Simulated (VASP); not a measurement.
Run report: YC₂, potential calculation (part 1 of 2)

YC₂ (I4/mmm, 3 atoms in the cell), computed with Kohn-Sham DFT of a periodic cell, optB86b-vdW, spin-orbit coupling, VASP PAW PBE potentials, gw, no spin polarisation (VASP 6.6.1).

The structure derives from an entry of the Crystallography Open Database. Some settings of this run were made unusual or wrong on purpose. The geometry was changed: volume scaled by 0.8.

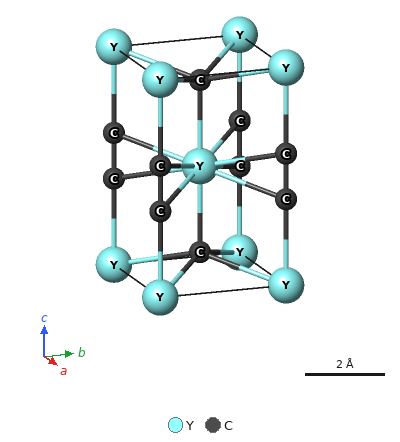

Figure 1. The structure as given in the input (ball-and-stick view of the cell 2 times as large as that of the calculation, set on its symmetry axes, seen slightly off an axis). Near neighbours in the crystal (not all of them lie inside the picture): Y has 10 C at 2.27 to 2.49 Å; C has 1 C at 1.21 Å and 5 Y at 2.27 to 2.49 Å.

**INCAR**
```
SYSTEM = YC2
PREC = Accurate
ENCUT = 600
EDIFF = 1E-6
SIGMA = 0.05
LREAL = .False.
LASPH = .True.
NELM = 54
ALGO = Normal
ISIF = 2
LWAVE = .False.
LCHARG = .True.
LNONCOLLINEAR = .True.
MAGMOM = 0 0 0 0 0 0 0 0 0
LORBIT = 11
LSORBIT = .True.
GGA_COMPAT = .False.
LMAXMIX = 4
GGA = MK
LUSE_VDW = .True.
AGGAC = 0.0
PARAM1 = 0.1234
PARAM2 = 1.0
LVHAR = .True.
ISMEER = 0
```

**KPOINTS**
```
regular mesh
0
Gamma
  7 7 7
  0 0 0
```

**POSCAR**
```
YC2
1.0
   -1.7067586300      1.7067586300      2.8723080020
    1.7067586300     -1.7067586300      2.8723080020
    1.7067586300      1.7067586300     -2.8723080020
Y C
1 2
Cartesian
    0.0000000000      0.0000000000      0.0000000000
    0.0000000000      0.0000000000      3.4749182208
    0.0000000000      0.0000000000      2.2696977832
```

Launch command:
```bash
cat potpaw_PBE.64/Y_sv_GW/POTCAR potpaw_PBE.64/C_GW/POTCAR > POTCAR
mpirun -np 1 vasp_ncl > vasp.out
```

**OSZICAR**
```
N       E                     dE             d eps       ncg     rms          rms(c)
DAV:   1     0.154359784866E+03    0.15436E+03   -0.10959E+04  2080   0.160E+03
DAV:   2    -0.164037795736E+02   -0.17076E+03   -0.16460E+03  3206   0.505E+02
DAV:   3    -0.282088621910E+02   -0.11805E+02   -0.11682E+02  2832   0.127E+02
DAV:   4    -0.285048286544E+02   -0.29597E+00   -0.29467E+00  3096   0.232E+01
DAV:   5    -0.285106617240E+02   -0.58331E-02   -0.58304E-02  2998   0.268E+00    0.218E+01
DAV:   6    -0.227830430757E+02    0.57276E+01   -0.14595E+01  2928   0.402E+01    0.125E+01
DAV:   7    -0.226006055927E+02    0.18244E+00   -0.45724E+00  2958   0.172E+01    0.136E+01
DAV:   8    -0.226369077378E+02   -0.36302E-01   -0.18210E-01  2780   0.443E+00    0.176E+01
DAV:   9    -0.225768554386E+02    0.60052E-01   -0.46766E-01  3058   0.687E+00    0.950E+00
DAV:  10    -0.225699149894E+02    0.69404E-02   -0.33674E-02  2702   0.185E+00    0.552E+00
DAV:  11    -0.225686236278E+02    0.12914E-02   -0.77158E-03  3068   0.836E-01    0.517E+00
DAV:  12    -0.225679695922E+02    0.65404E-03   -0.18176E-03  2852   0.459E-01    0.412E+00
DAV:  13    -0.225665654347E+02    0.14042E-02   -0.35994E-03  2574   0.788E-01    0.118E+00
DAV:  14    -0.225659639676E+02    0.60147E-03   -0.15956E-04  2816   0.178E-01    0.129E+00
DAV:  15    -0.225653801721E+02    0.58380E-03   -0.27842E-05  2870   0.641E-02    0.103E+00
DAV:  16    -0.225639194718E+02    0.14607E-02   -0.25797E-04  2840   0.221E-01    0.431E-01
DAV:  17    -0.225639093143E+02    0.10157E-04   -0.39888E-05  2940   0.808E-02    0.174E-01
DAV:  18    -0.225643531900E+02   -0.44388E-03   -0.44603E-05  3060   0.851E-02    0.930E-02
DAV:  19    -0.225646519165E+02   -0.29873E-03   -0.74885E-06  2756   0.324E-02    0.906E-02
DAV:  20    -0.225645963903E+02    0.55526E-04   -0.18432E-06  2578   0.136E-02    0.982E-03
DAV:  21    -0.225645813796E+02    0.15011E-04   -0.22875E-07  1350   0.772E-03    0.125E-02
DAV:  22    -0.225645751610E+02    0.62186E-05   -0.37146E-08  1314   0.275E-03    0.876E-03
DAV:  23    -0.225645761832E+02   -0.10222E-05   -0.19491E-08  1320   0.201E-03    0.198E-03
DAV:  24    -0.225645787154E+02   -0.25323E-05   -0.67381E-09  1314   0.138E-03    0.464E-04
DAV:  25    -0.225645794140E+02   -0.69854E-06   -0.25494E-09  1294   0.693E-04
   1 F= -.22564579E+02 E0= -.22564393E+02  d E =-.558808E-03  mag=     0.0000     0.0000     0.0000
```

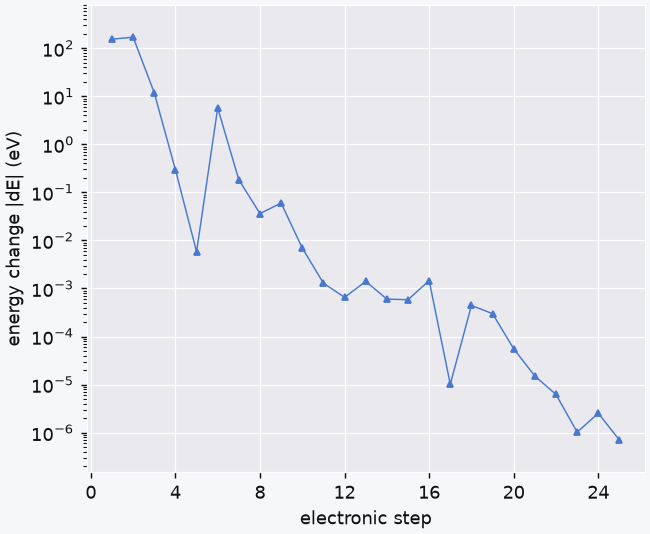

Figure 2. Convergence of the self-consistent field: energy change |dE| against the electronic step. It takes 25 electronic steps. The density is held fixed in the first few steps, and dE rises again when its update begins.

**Parts of OUTCAR**
```
SYSTEM = YC2
   PREC = Accurate
   ENCUT = 600
   EDIFF = 1E-6
   LREAL = .False.
   LASPH = .True.
   NELM = 54
   ISIF = 2
   LNONCOLLINEAR = .True.
   LORBIT = 11
   LSORBIT = .True.
   GGA = MK

 ion  position               nearest neighbor table
   1  0.000  0.000  0.000-   2 2.27   3 2.27
   2  0.605  0.605  0.000-   3 1.21   1 2.27
   3  0.395  0.395  0.000-   2 1.21   1 2.27

  LATTYP: Found a body centered tetragonal cell.
 ALAT       =     3.4135172600
 C/A-ratio  =     1.6829022871

  Lattice vectors:

 A1 = (  -1.7067586300,   1.7067586300,   2.8723080020)
 A2 = (   1.7067586300,  -1.7067586300,   2.8723080020)
 A3 = (   1.7067586300,   1.7067586300,  -2.8723080020)

Analysis of symmetry for initial positions (statically):
=====================================================================
 Subroutine PRICEL returns:
 Original cell was already a primitive cell.

 Routine SETGRP: Setting up the symmetry group for a
 body centered tetragonal supercell.

 Subroutine GETGRP returns: Found 16 space group operations
 (whereof 16 operations were pure point group operations)
 out of a pool of 16 trial point group operations.

The static configuration has the point symmetry D_4h.

Analysis of symmetry for dynamics (positions and initial velocities):
=====================================================================
 Subroutine PRICEL returns:
 Original cell was already a primitive cell.

 Routine SETGRP: Setting up the symmetry group for a
 body centered tetragonal supercell.

 Subroutine GETGRP returns: Found 16 space group operations
 (whereof 16 operations were pure point group operations)
 out of a pool of 16 trial point group operations.

The dynamic configuration has the point symmetry D_4h.

Analysis of structural, dynamic, and magnetic symmetry:
=====================================================================
 Subroutine PRICEL returns:
 Original cell was already a primitive cell.

 Routine SETGRP: Setting up the symmetry group for a
 body centered tetragonal supercell.

 Subroutine GETGRP returns: Found 16 space group operations
 (whereof 16 operations were pure point group operations)
 out of a pool of 16 trial point group operations.

The overall configuration has the point symmetry D_4h.

 Subroutine INISYM returns: Found 16 space group operations
 (whereof 16 operations are pure point group operations),
 and found     1 'primitive' translations

----------------------------------------------------------------------------------------

                                     Primitive cell

  volume of cell :      33.4684

  direct lattice vectors                    reciprocal lattice vectors
    -1.706758630  1.706758630  2.872308002     0.000000000  0.292952964  0.174076039
     1.706758630 -1.706758630  2.872308002     0.292952964  0.000000000  0.174076039
     1.706758630  1.706758630 -2.872308002     0.292952964  0.292952964  0.000000000

  length of vectors
     3.751826662  3.751826662  3.751826662     0.340769580  0.340769580  0.414298055

  position of ions in fractional coordinates (direct lattice)
     0.000000000  0.000000000  0.000000000
     0.604900000  0.604900000  0.000000000
     0.395100000  0.395100000  0.000000000

  ion indices of the primitive-cell ions
   primitive index   ion index
                 1           1
                 2           2
                 3           3

----------------------------------------------------------------------------------------

 KPOINTS: regular mesh

Automatic generation of k-mesh.
 Grid dimensions read from file:
 generate k-points for:    7    7    7

 Generating k-lattice:

  Cartesian coordinates                     Fractional coordinates (reciprocal lattice)
     0.000000000  0.041850423  0.024868006     0.142857143  0.000000000  0.000000000
     0.041850423  0.000000000  0.024868006     0.000000000  0.142857143  0.000000000
     0.041850423  0.041850423  0.000000000     0.000000000  0.000000000  0.142857143

  Length of vectors
     0.048681369  0.048681369  0.059185436

  Shift w.r.t. Gamma in fractional coordinates (k-lattice)
     0.000000000  0.000000000  0.000000000

 Subroutine IBZKPT returns following result:
 ===========================================

 Found     40 irreducible k-points:

 Following reciprocal coordinates:
            Coordinates               Weight
  0.000000  0.000000  0.000000      1.000000
  0.142857  0.000000  0.000000      8.000000
  0.285714  0.000000  0.000000      8.000000
  0.428571  0.000000  0.000000      8.000000
  0.142857  0.142857  0.000000      8.000000
  0.285714  0.142857  0.000000     16.000000
  0.428571  0.142857  0.000000     16.000000
 -0.428571  0.142857  0.000000     16.000000
 -0.285714  0.142857  0.000000     16.000000
 -0.142857  0.142857  0.000000      4.000000
  0.285714  0.285714 -0.000000      8.000000
  0.428571  0.285714  0.000000     16.000000
 -0.428571  0.285714  0.000000     16.000000
 -0.285714  0.285714  0.000000      4.000000
  0.428571  0.428571  0.000000      8.000000
 -0.428571  0.428571  0.000000      4.000000
  0.142857  0.142857  0.142857      8.000000
  0.285714  0.142857  0.142857     16.000000
 -0.142857  0.142857  0.142857      4.000000
  0.285714  0.285714  0.142857      8.000000
  0.428571  0.285714  0.142857      8.000000
 -0.285714  0.285714  0.142857      8.000000
 -0.142857  0.285714  0.142857      8.000000
 -0.428571  0.428571  0.142857      8.000000
 [... further k-points ...]
   k-points           NKPTS =     40   k-points in BZ     NKDIM =     40   number of bands    NBANDS=     26
   number of dos      NEDOS =    301   number of ions     NIONS =      3
   total plane-waves  NPLWV =  27000
   dimension x,y,z NGX =    30 NGY =   30 NGZ =   30
   dimension x,y,z NGXF=    60 NGYF=   60 NGZF=   60
   ions per type =               1   2
   NGX,Y,Z   is equivalent  to a cutoff of  13.29, 13.29, 13.29 a.u.
   NGXF,Y,Z  is equivalent  to a cutoff of  26.59, 26.59, 26.59 a.u.
 SYSTEM =  YC2
   PREC   = accura    normal or accurate (medium, high low for compatibility)
   ISTART =      0    job   : 0-new  1-cont  2-samecut
   ICHARG =      2    charge: 1-file 2-atom 10-const
   ISPIN  =      1    spin polarized calculation?
   LNONCOLLINEAR =      T non collinear calculations
   LSORBIT =      T    spin-orbit coupling
   LASPH  =      T    aspherical Exc in radial PAW
   ENCUT  =  600.0 eV  44.10 Ry    6.64 a.u.   7.49  7.49  7.49*2*pi/ulx,y,z
   NELM   =     54;   NELMIN=  2; NELMDL= -5     # of ELM steps
   EDIFF  = 0.1E-05   stopping-criterion for ELM
   LREAL  =      F    real-space projection
   EDIFFG = 0.1E-04   stopping-criterion for IOM
   NSW    =      0    number of steps for IOM
   IBRION =     -1    ionic relax: 0-MD 1-quasi-New 2-CG
   NFREE  =      0    steps in history (QN), initial steepest desc. (CG)
   ISIF   =      2    stress and relaxation
   ISYM   =      2    0-nonsym 1-usesym 2-fastsym
   POTIM  = 0.5000    time-step for ionic-motion
   TEBEG  =    0.0;   TEEND  =   0.0 temperature during run
   PSTRESS=    0.0 pullay stress
   NELECT =      19.0000    total number of electrons
   NUPDOWN=      -1.0000    fix difference up-down
   EMIN   =  10.00;   EMAX   =-10.00  energy-range for DOS
   EFERMI =   0.00;   METHOD = LEGACY
   ISMEAR =     1;   SIGMA  =   0.05  broadening in eV -4-tet -1-fermi 0-gaus
   EFERMI_NEDOS =   21; number of points for ismear=-14 and -15
   IALGO  =     38    algorithm
   IMIX   =      4    mixing-type and parameters
     AMIX     =   0.40;   BMIX     =  1.00
     AMIX_MAG =   1.60;   BMIX_MAG =  1.00
  volume/ion in A,a.u.               =      11.16        75.29
  Fermi-wavevector in a.u.,A,eV,Ry     =   1.355546  2.561611 25.000777  1.837505
  Thomas-Fermi vector in A             =   2.482625
   LORBIT       =     11    0 simple, 1 ext, 2 COOP (PROOUT), +10 PAW based schemes
   GGA     = MK    functional components
   LHFCALC =     F    Hartree Fock is set to
   AEXX    =    0.0000 exact exchange contribution
   IVDW_NL    =     1    kernel type
   BPARAM     = 6.3000
   IVDW    =     0    specifies the selected vdW correction
   LEPSILON=     F    determine dielectric tensor
   LRPA    =     F    only Hartree local field effects (RPA)
 Methfessel and Paxton  Order N= 1 SIGMA  =   0.05
  energy-cutoff  :      600.00
  volume of cell :       33.47
 maximum number of plane-waves:      2286
 NGX is ok and might be reduce to    30
   NGX = 15   NGY = 15   NGZ = 15

 number of electron      19.0000000 magnetization       0.0000000      0.0000000      0.0000000

 number of electron      19.0000002 magnetization       0.0000000     -0.0000000      0.0000000

 number of electron      19.0000002 magnetization      -0.0000000      0.0000000     -0.0000000

 Free energy of the ion-electron system (eV)
  ---------------------------------------------------
  ext. energy  EPLUGINS =         0.00000000
  ---------------------------------------------------
  free energy    TOTEN  =       -22.56457941 eV

  energy without entropy =      -22.56402061  energy(sigma->0) =      -22.56439314

 E-fermi :   9.3858     XC(G=0): -11.7864     alpha+bet :-18.5903

 val. band max:        9.2672124849   @ k =  -0.2857  -0.4286   0.2857
 cond. band min:       9.3951056821   @ k =  -0.4286   0.1429   0.0000
 fundamental gap:      0.1278931973
 Fermi energy:         9.3857556916
```
